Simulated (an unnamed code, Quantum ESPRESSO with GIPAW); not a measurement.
# Solid-state NMR of BaSO4 by GIPAW

Wanted: NMR shieldings and quadrupolar couplings for each site of BaSO4.

Calculated with Quantum ESPRESSO with GIPAW 8.0dev (patched build); DFT, PBE, plane-wave PAW (pslibrary 1.0.0 recipes), scalar-relativistic, GIPAW; a patched development version of the program.

### Step 1. Starting point

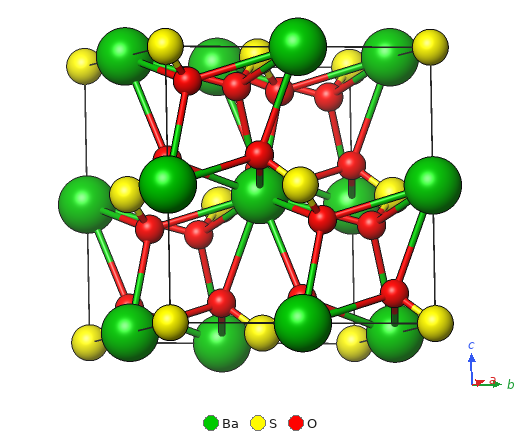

The starting structure, seen slightly off an axis (barium green, sulfur yellow, oxygen red). This picture shows the conventional cell, with its axes. Bonds to atoms that aren't drawn are left out. Some periodic images of atoms are drawn too.

The cell is a computed entry of the Materials Project; it need not be the form that is stable at ambient conditions.

This structure had its atoms and cell relaxed beforehand (DFT, PBE, plane-wave PAW, default files (PAW set soft_2), scalar-relativistic, the unnamed code), starting from the database entry, since shieldings follow bond lengths closely.

### Step 2. The SCF step

First the ground state. The response equations take the occupied wavefunctions as exact, so conv_thr is set much tighter than for an energy. No empty states are asked for: the response is solved without them. The mesh has a spacing of 0.37 Å⁻¹ at most. The PAW files were made with ld1.x from the pslibrary 1.0.0 recipes, with GIPAW reconstruction switched on.

File scf.in:

```
&control
  calculation = 'scf'
  prefix = 'x'
  outdir = './tmp/'
  pseudo_dir = './'
/
&system
  ibrav = 0
  nat = 6
  ntyp = 3
  ecutwfc = 55
  ecutrho = 330
  nbnd = 20
/
&electrons
  conv_thr = 1.0d-10
  mixing_beta = 0.7
  electron_maxstep = 100
/
ATOMIC_SPECIES
  Ba 137.327 Ba.pbe-spn-kjpaw_psl.1.0.0-gipaw.UPF
  S 32.060 S.pbe-n-kjpaw_psl.1.0.0-gipaw.UPF
  O 15.999 O.pbe-n-kjpaw_psl.1.0.0-gipaw.UPF
CELL_PARAMETERS angstrom
  0.00000000 3.69560202 3.69560202
  3.69560202 0.00000000 3.69560202
  3.69560202 3.69560202 0.00000000
ATOMIC_POSITIONS crystal
  Ba 0.50000000 0.50000000 0.50000000
  S 0.00000000 -0.00000000 -0.00000000
  O 0.88322559 0.88322559 0.88322559
  O 0.35032322 0.88322559 0.88322559
  O 0.88322559 0.88322559 0.35032322
  O 0.88322559 0.35032322 0.88322559
K_POINTS automatic
  4 4 4 0 0 0
```

On the command line:

```console
$ mpirun -np 2 pw.x -nk 2 -in scf.in > scf.out
```

The program printed:

```text
[...]
as large as its charge; the limit is 4.5
     Functions over the limit replaced by smooth ones with the moment of the charge, as mend_augmentation asks: 4
     This moves results (see INPUT_PW). Waves and levels in the save fit builds from 8.0dev_s219 on
     using ibrav=0 with symmetry is DISCOURAGED, use correct ibrav instead

     bravais-lattice index     =            0
     lattice parameter (alat)  =       9.8764  a.u.
     unit-cell volume          =     681.2118 (a.u.)^3
     number of atoms/cell      =            6
     number of atomic types    =            3
     number of electrons       =        40.00
     number of Kohn-Sham states=           20
     kinetic-energy cutoff     =      55.0000  Ry
     charge density cutoff     =     330.0000  Ry
     scf convergence threshold =      1.0E-10
     mixing beta               =       0.7000
     number of iterations used =            8  plain     mixing
     Exchange-correlation= SLA-PW-PBX-PBC
                           (   1   4   3   4   0   0   0)
[...]
Ba               10.00   137.32700     Ba( 1.00)
     S                 6.00    32.06000     S ( 1.00)
     O                 6.00    15.99900     O ( 1.00)

     24 Sym. Ops. (no inversion) found
[...]
number of k points=     8
[...]
Dense  grid:    69041 G-vectors     FFT dimensions: (  60,  60,  60)

     Smooth grid:    37461 G-vectors     FFT dimensions: (  48,  48,  48)

     Check: negative core charge=   -0.000003

     Initial potential from superposition of free atoms

     starting charge      39.9830, renormalised to      40.0000
     Starting wfcs are   25 randomized atomic wfcs

     Self-consistent Calculation

     iteration #  1     ecut=    55.00 Ry     beta= 0.70
     Davidson diagonalization with overlap
     ethr =  1.00E-02,  avg # of iterations =  2.2

     total energy              =    -667.63898263 Ry
     estimated scf accuracy    <       2.38547459 Ry

     iteration #  2     ecut=    55.00 Ry     beta= 0.70
     Davidson diagonalization with overlap
     ethr =  5.96E-03,  avg # of iterations =  8.9

     total energy              =    -669.04442008 Ry
     estimated scf accuracy    <       3.06780255 Ry

     iteration #  3     ecut=    55.00 Ry     beta= 0.70
     Davidson diagonalization with overlap
     ethr =  5.96E-03,  avg # of iterations =  2.0

     total energy              =    -668.75809541 Ry
     estimated scf accuracy    <       0.87671348 Ry

[...]
total energy              =    -669.46149347 Ry
[...]
iteration # 34     ecut=    55.00 Ry     beta= 0.70
     Davidson diagonalization with overlap
     ethr =  7.80E-12,  avg # of iterations =  2.6

     total energy              =    -669.46149346 Ry
     estimated scf accuracy    <       0.00000001 Ry

     iteration # 35     ecut=    55.00 Ry     beta= 0.70
     Davidson diagonalization with overlap
     ethr =  7.80E-12,  avg # of iterations =  8.1

     End of self-consistent calculation
     [one-electron energies left out]

!    total energy              =    -669.46149347 Ry
     total all-electron energy =    -17672.043147 Ry
     estimated scf accuracy    <          2.9E-11 Ry

     The total energy is the sum of the following terms:
     one-electron contribution =     -88.22461929 Ry
     hartree contribution      =      67.10243357 Ry
     xc contribution           =     -55.71716110 Ry
     ewald contribution        =    -133.25795830 Ry
     one-center paw contrib.   =    -459.36418835 Ry

     convergence has been achieved in  35 iterations
[...]
JOB DONE.
```

It converged in 35 cycles to an estimated accuracy of 3e-11 Ry, on 8 irreducible k-points.

### Step 3. GIPAW: job nmr

The job finds the current that a weak uniform field induces (applied as a long wave, q_gipaw) and the field that this current makes at each nucleus. On atoms with p or d valence electrons much of the paramagnetic part arises close to the nucleus, where the PAW partial waves rebuild the true states. pawproj makes the reconstruction use the PAW data sets' own projectors.

File nmr.in:

```
&inputgipaw
  job = 'nmr'
  prefix = 'x'
  tmp_dir = './tmp/'
  restart_mode = 'from_scratch'
  verbosity = 'low'
  q_gipaw = 0.01
  spline_ps = .true.
  conv_threshold = 1.0d-14
  use_nmr_macroscopic_shape = .true.
  pawproj(1) = .true.
  pawproj(2) = .true.
  pawproj(3) = .true.
/
```

On the command line:

```console
$ mpirun -np 2 gipaw.x -nk 2 -in nmr.in > nmr.out
```

The program printed:

```text
[banner, memory and clock lines left out]
[a note of our patched build left out]

     Parallelizing q-star over 1 images

     IMPORTANT: XC functional enforced from input :
     Exchange-correlation= PBE
                           (   1   4   3   4   0   0   0)
     Any further DFT definition will be discarded
     Please, verify this is what you really want

     In Ba.pbe-spn-kjpaw_psl.1.0.0-gipaw.UPF the largest augmentation function (projectors 4 and 5, L = 2) is 15.9 times
     as large as its charge; the limit is 4.5
     Functions over the limit replaced by smooth ones with the moment of the charge, as in the saved run: 4

     Check: negative core charge=   -0.000003
[...]
projs nearly linearly dependent: l=0  n1,n2= 1, 2  s=  0.99046270
[...]
alpha_pv=     51.7582 eV

     spline_ps is .false., expect some extrapolation errors

     q-space interpolation up to    66.00 Rydberg

     GIPAW job: nmr
     NMR macroscopic correction: yes
             0.6667          0.0000          0.0000
             0.0000          0.6667          0.0000
             0.0000          0.0000          0.6667
[...]
Computing the magnetic susceptibility     isolve=0    ethr=  0.1000E-13
     Starting from scratch
     k-point #    1 of     4      pool #  1
[...]
End of magnetic susceptibility calculation

     f-sum rule (1st term):
           -41.3357          0.0000         -0.0000
            -0.0000        -41.3357         -0.0000
            -0.0000         -0.0000        -41.3357

     f-sum rule (2nd term):
            -0.4600         -0.0000         -0.0000
             0.0000         -0.4600         -0.0000
            -0.0000         -0.0000         -0.4600

     f-sum rule (should be   -41.7915):
           -41.7958         -0.0000         -0.0000
            -0.0000        -41.7958         -0.0000
            -0.0000         -0.0000        -41.7958

[... susceptibilities left out ...]
     Contributions to the NMR chemical shifts: -------------------------------

     Macroscopic shape contribution in ppm:                    8.60
             8.6008         -0.0000          0.0000
             0.0000          8.6008          0.0000
             0.0000          0.0000          8.6008

     Core contribution in ppm:

     Atom  1  Ba  pos: (  0.707107  0.707107  0.707107)  core sigma:        6129.78
     Atom  2  S   pos: (  0.000000  0.000000  0.000000)  core sigma:         979.79
     Atom  3  O   pos: (  1.249070  1.249070  1.249070)  core sigma:         271.07
     Atom  4  O   pos: (  1.249070  0.872251  0.872251)  core sigma:         271.07
     Atom  5  O   pos: (  0.872251  0.872251  1.249070)  core sigma:         271.07
     Atom  6  O   pos: (  0.872251  1.249070  0.872251)  core sigma:         271.07

     Bare contribution in ppm:

     Atom  1  Ba  pos: (  0.707107  0.707107  0.707107)  bare sigma:         114.22
[...]
Atom  2  S   pos: (  0.000000  0.000000  0.000000)  bare sigma:         -61.33
[...]
Atom  3  O   pos: (  1.249070  1.249070  1.249070)  bare sigma:           9.49
[...]
Atom  4  O   pos: (  1.249070  0.872251  0.872251)  bare sigma:           9.49
[...]
Atom  5  O   pos: (  0.872251  0.872251  1.249070)  bare sigma:           9.49
[...]
Atom  6  O   pos: (  0.872251  1.249070  0.872251)  bare sigma:           9.49
[...]
Diamagnetic contribution in ppm:

     Atom  1  Ba  pos: (  0.707107  0.707107  0.707107)  dia sigma:         -38.51
[...]
Atom  2  S   pos: (  0.000000  0.000000  0.000000)  dia sigma:          -4.50
[...]
Atom  3  O   pos: (  1.249070  1.249070  1.249070)  dia sigma:          17.07
[...]
Atom  4  O   pos: (  1.249070  0.872251  0.872251)  dia sigma:          17.07
[...]
Atom  5  O   pos: (  0.872251  0.872251  1.249070)  dia sigma:          17.07
[...]
Atom  6  O   pos: (  0.872251  1.249070  0.872251)  dia sigma:          17.07
[...]
Paramagnetic contribution in ppm:

     Atom  1  Ba  pos: (  0.707107  0.707107  0.707107)  para sigma:       -3060.31
[...]
Atom  2  S   pos: (  0.000000  0.000000  0.000000)  para sigma:        -862.93
[...]
Atom  3  O   pos: (  1.249070  1.249070  1.249070)  para sigma:         -42.11
[...]
Atom  4  O   pos: (  1.249070  0.872251  0.872251)  para sigma:         -42.11
[...]
Atom  5  O   pos: (  0.872251  0.872251  1.249070)  para sigma:         -42.11
[...]
Atom  6  O   pos: (  0.872251  1.249070  0.872251)  para sigma:         -42.11
[...]
Paramagnetic US occ-occ contribution in ppm:

     Atom  1  Ba  pos: (  0.707107  0.707107  0.707107)  para_oo sigma:          -1.99
[...]
Atom  2  S   pos: (  0.000000  0.000000  0.000000)  para_oo sigma:          -3.60
[...]
Atom  3  O   pos: (  1.249070  1.249070  1.249070)  para_oo sigma:          -3.22
[...]
Atom  4  O   pos: (  1.249070  0.872251  0.872251)  para_oo sigma:          -3.22
[...]
Atom  5  O   pos: (  0.872251  0.872251  1.249070)  para_oo sigma:          -3.22
[...]
Atom  6  O   pos: (  0.872251  1.249070  0.872251)  para_oo sigma:          -3.22
[...]
Paramagnetic US L_R Q_R contribution in ppm:

     Atom  1  Ba  pos: (  0.707107  0.707107  0.707107)  para_lq sigma:        2427.68
[...]
Atom  2  S   pos: (  0.000000  0.000000  0.000000)  para_lq sigma:          40.51
[...]
Atom  3  O   pos: (  1.249070  1.249070  1.249070)  para_lq sigma:        -212.66
[...]
Atom  4  O   pos: (  1.249070  0.872251  0.872251)  para_lq sigma:        -212.66
[...]
Atom  5  O   pos: (  0.872251  0.872251  1.249070)  para_lq sigma:        -212.66
[...]
Atom  6  O   pos: (  0.872251  1.249070  0.872251)  para_lq sigma:        -212.66
[...]
Total NMR chemical shifts in ppm: ---------------------------------------
     (adopting the Simpson convention for anisotropy and asymmetry)-----------

     Atom  1  Ba  pos: (  0.707107  0.707107  0.707107)  Total sigma:        5579.48
          5579.4753         -0.0000         -0.0000
            -0.0000       5579.4753         -0.0000
            -0.0000         -0.0000       5579.4753

     Ba      1    anisotropy:      0.00    eta:    0.0000
[...]
Atom  2  S   pos: (  0.000000  0.000000  0.000000)  Total sigma:          96.55
            96.5456         -0.0000         -0.0000
            -0.0000         96.5456          0.0000
             0.0000         -0.0000         96.5456

     S       2    anisotropy:      0.00    eta:    0.0000
[...]
Atom  3  O   pos: (  1.249070  1.249070  1.249070)  Total sigma:          48.25
            48.2457         21.0258         21.0258
            21.0258         48.2457         21.0258
            21.0258         21.0258         48.2457

     O       3    anisotropy:     63.08    eta:    0.0000
[...]
Atom  4  O   pos: (  1.249070  0.872251  0.872251)  Total sigma:          48.25
[... its tensor is left out ...]
     Atom  5  O   pos: (  0.872251  0.872251  1.249070)  Total sigma:          48.25
[... its tensor is left out ...]
     Atom  6  O   pos: (  0.872251  1.249070  0.872251)  Total sigma:          48.25
[... its tensor is left out ...]
```

The f-sum rule is met to 0.0043 of 41.8 (0.01 %). Converged shieldings require that this miss be small, but a small miss does not prove them. This build smooths some augmentation functions of the files as it reads them, which, it says, moves results; by how much was not measured here.

From the symmetric part of each tensor, with principal values σ11 ≤ σ22 ≤ σ33: σ_iso is their mean, the span is σ33 − σ11 and the skew 3(σ_iso − σ22)/span. (gipaw.x prints an anisotropy in another convention.)

```csv
site,atom no.,atoms in cell,σ_iso (ppm),span (ppm),skew
Ba,1,1,5571,0,-
S,2,1,87.9,0.0,-
O,3,4,39.6,63.1,1.00
```

The printed totals hold a macroscopic shape term of 8.6 ppm, which is taken off the shieldings here and below (some reference lines add a sphere's term back, as they say). It is the term of a spherical sample, from the valence susceptibility, a rough estimate, since the susceptibility converges slowly and lacks part of the PAW terms. Differences within the crystal don't depend on it, but shieldings of different compounds can't be compared to better than a few ppm without it.

Ba and S sit on cubic site symmetry, where the tensor must be isotropic. An axis of order three or more runs through O, so two principal values coincide and the skew is ±1. In this run the largest span is that of O (site symmetry 3m), with principal values 18.6, 18.6 and 81.7 ppm. On O the most shielded direction lies along its short bond to S: a field along the bond can't mix the bonding orbital with those across it, so the paramagnetic term is smallest there.

### Step 4. Electric field gradients

17O has a quadrupole moment, which couples to the field gradient and broadens the lines. The gradient is a property of the ground-state density and needs no response; it is taken from a second code that counts the whole PAW charge. C_Q = eQV_zz/h, with Q = -0.02558 barn for 17O.

This step: DFT, PBE, plane-wave PAW, default files (PAW set soft_2), scalar-relativistic, field gradients (unnamed code), on the same atoms.

File input.yaml:

```yaml
crystal:
  lattice:
    - [0.0, 3.6956020238, 3.6956020238]
    - [3.6956020238, 0.0, 3.6956020238]
    - [3.6956020238, 3.6956020238, 0.0]
  atoms:
    - { symbol: Ba, position: [0.5, 0.5, 0.5] }
    - { symbol: S, position: [0.0, 0.0, 0.0] }
    - { symbol: O, position: [0.8832255927, 0.8832255927, 0.8832255927] }
    - { symbol: O, position: [0.3503232218, 0.8832255927, 0.8832255927] }
    - { symbol: O, position: [0.8832255927, 0.8832255927, 0.3503232218] }
    - { symbol: O, position: [0.8832255927, 0.3503232218, 0.8832255927] }
kpoints:
  mp_grid: { grid: [4, 4, 4] }
scf:
  occupations: { method: fixed }
hamiltonian:
  xc: pbe
output:
  forces: false
  stress: false
  efg: { quadrupole_moments_barn: { Ba: 0.236, S: -0.0694, O: -0.02558 } }
```

On the command line:

```console
$ dft run input.yaml --threads 2 --pin off --max-ram 4096MiB --backend cpu --events-out ev --progress --plain --runs-dir out
```

The program printed:

```text
[... set-up, SCF cycles and energies left out ...]
--- PAW observables at the nuclei: V_zz in 10²¹ V/m², potentials from the cell's mean, atoms counted from 1 ---
  atom   1  Ba V_zz =    -0.000000   η = 0.0000   by run symmetry: forbidden   C_q = -0.0000 MHz
  atom   2  S  V_zz =    -0.000000   η = 0.0000   by run symmetry: forbidden   C_q = +0.0000 MHz
  atom   3  O  V_zz =   +11.860221   η = 0.0000   by run symmetry: allowed   C_q = -7.3358 MHz
  atom   4  O  V_zz =   +11.860221   η = 0.0000   by run symmetry: allowed   C_q = -7.3358 MHz
  atom   5  O  V_zz =   +11.860221   η = 0.0000   by run symmetry: allowed   C_q = -7.3358 MHz
  atom   6  O  V_zz =   +11.860221   η = 0.0000   by run symmetry: allowed   C_q = -7.3358 MHz
[the lines on potentials at the nuclei are left out]
```

Run time: 2.5 s. Hardware: 2 threads; peak memory 0.41 GiB; 3.6 s of CPU time.

gipaw.x (job efg) gives them too; on PAW files it lacks the augmentation charge of neighbouring atoms. V_zz in 10²¹ V/m²:

```csv
site,unnamed code,gipaw.x,"η_Q, first","η_Q, second"
O,11.860,11.811,0.00,0.00
```

Gradients over 0.05 agree within 1 %.

Among nuclei of half-integer spin the second-order effect is largest for 17O on O (spin 5/2, C_Q -7.34 MHz): at 9.4 T it moves the centre of gravity of the MAS line by -110 ppm from δ_iso, and by a quarter of that at twice the field, by δ_Q = −(3/40)(C_Q/ν0)²(1 + η²/3)[I(I+1) − 3/4]/[I²(2I−1)²] × 10⁶ ppm with ν0 = 54.3 MHz.

### Step 5. NMR parameters by site

Covalently bonded atoms count as neighbours within 1.18 times the sum of their radii. Otherwise a cation's neighbours lie within 1.2 times its shortest bond (1.3 for large cations, each anion's radius taken off where they differ), and an anion's are the cations that count it.

```csv
site,atom no.,atoms in cell,surroundings,bonds (Å),σ_iso (ppm),C_Q (MHz),η_Q
Ba,1,1,BaO12,3.084,5571,0.00,0.00
S,2,1,SO4,1.495,87.9,0.00,0.00
O,3,4,non-bridging on S; 4 neighbours,1.49 to 3.08,39.6,-7.34,0.00
```

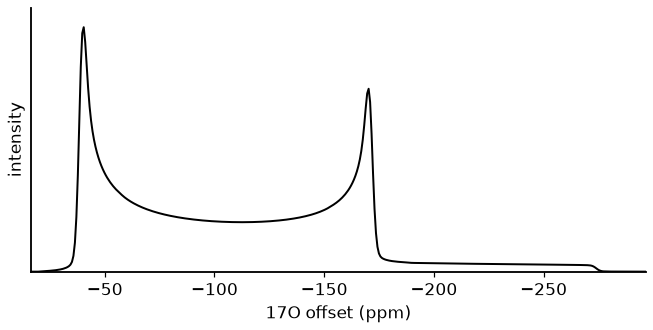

Simulated spectrum: 17O fast MAS, 9.4 T (54.3 MHz), central transition to second order, lines broadened by 3.4 ppm; the axis counts ppm from the isotropic position of O, as −Δσ; rigid lattice, with dipolar and J couplings and satellite transitions left out. Most prominent maxima (ppm: height): -40.4: 1.00, -170.3: 0.75.

### Step 6. What the settings change

Each row names what was changed: the structure as given shows what the relaxation did; the other centring of the mesh tests the sampling; another cell volume at fixed fractional coordinates shows the pull of bond length.

Changes of σ_iso (ppm) against the run above (PBE, cutoffs 55 and 330 Ry, mesh 4×4×4).

```csv
run,f-sum miss,Ba,S,O
structure as given,0.0041,+5.8,+3.4,+3.6
mesh shifted,9.0e-4,+0.6,+0.0,+0.2
volume × 1.040,0.0042,+29.8,-21.2,-16.2
```

The largest move is +29.8 ppm, on Ba, from volume × 1.040.

### Step 7. Summary of results

```
17O shielding without shape term   : 39.6 ppm
17O size of C_Q                    : 7.34 MHz
137Ba shielding without shape term : 5571 ppm
33S shielding without shape term   : 87.9 ppm
```

17O has one site (non-bridging on S; 4 neighbours), with isotropic shielding 39.6 ppm (shape term left out) and C_Q -7.34 MHz. A shift needs a reference, δ = σ_ref − σ, fixed on measured compounds; for 17O of this kind at this level too few were at hand, or they scattered too widely about a line, so none is given. A finer mesh and a higher cutoff were not carried through on these files; the other centring of the mesh moves shieldings by 0.6 ppm at most, a guide to the sampling error. Spin-orbit coupling is missing, which matters for Ba. The scalar-relativistic files are used with non-relativistic response operators, which weighs most on the heavy atoms' own shieldings. In PBE checks against another PAW code, field gradients made this way came out 2 to 6 % larger on O (three silicas and corundum) and 10 % smaller on Al (corundum alone). This build of gipaw.x prints that it is not audited and that its numbers are no references by themselves. It also reports spline_ps as false although the input sets it; why was not traced. Without spin-orbit coupling, gradients at and beside the heavy atoms are unsure.

[Banner, clock, file and message-heading lines were taken out of the pw.x and gipaw.x logs.]

[Logs are printed without paths, hosts, clocks, repeated set-up lines and the standing remarks that a program may print on its own settings, such as how far it seeks lower states.]

[Hosts, paths, dates, database ids (printed as entryN), source tags and the programs' standing remarks are cut or masked in the printed files.]

[Where no reference line passes its bar on scatter, no shift is given, so a measured shift of this compound may stand uncompared.]
